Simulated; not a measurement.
# Phonons of CuI with LDA and PBE

Marshite (CuI) in the cubic space group F4̄3m. Each set was computed at the lattice constants that its functional gives at zero pressure. Both runs share their settings: phonons by linear response on a 4 × 4 × 4 mesh of wavevectors (a plane-wave cutoff of 420 eV and 8 × 8 × 8 k-points).

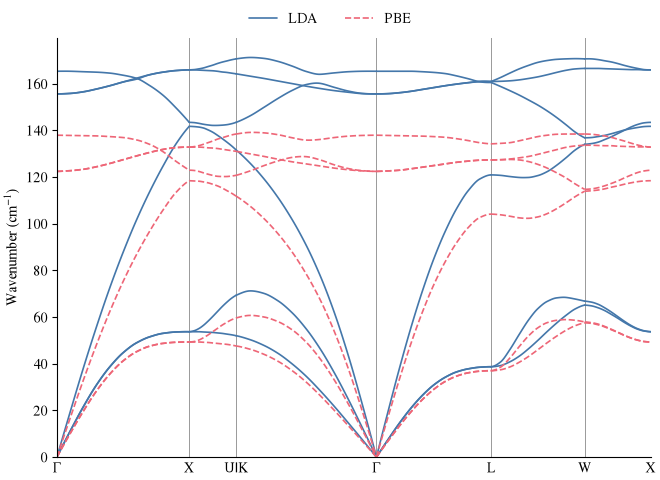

| functional | lattice constants | highest frequency on the path |
| --- | --- | --- |
| LDA | a = 5.862 Å | 171 cm⁻¹ |
| PBE | a = 6.079 Å | 139 cm⁻¹ |

The larger the cell, the lower the top of the spectrum: from LDA to PBE the volume grows by 11.5 % and the highest frequency falls by 18.8 %. At X the lowest branch lies at 53.7 cm⁻¹ (LDA) and 49.3 cm⁻¹ (PBE).

What the underlying runs cost (DFPT phonons, CuI, 2 atoms, k-mesh 8×8×8, cutoff 420 eV, q-mesh 4×4×4), on shared hosts:

| level | hardware | wall time |
| --- | --- | --- |
| LDA | 4 threads of Arm Neoverse V2 | 2.3 min |
| PBE | 4 threads of Arm Neoverse V1 | 3.4 min |
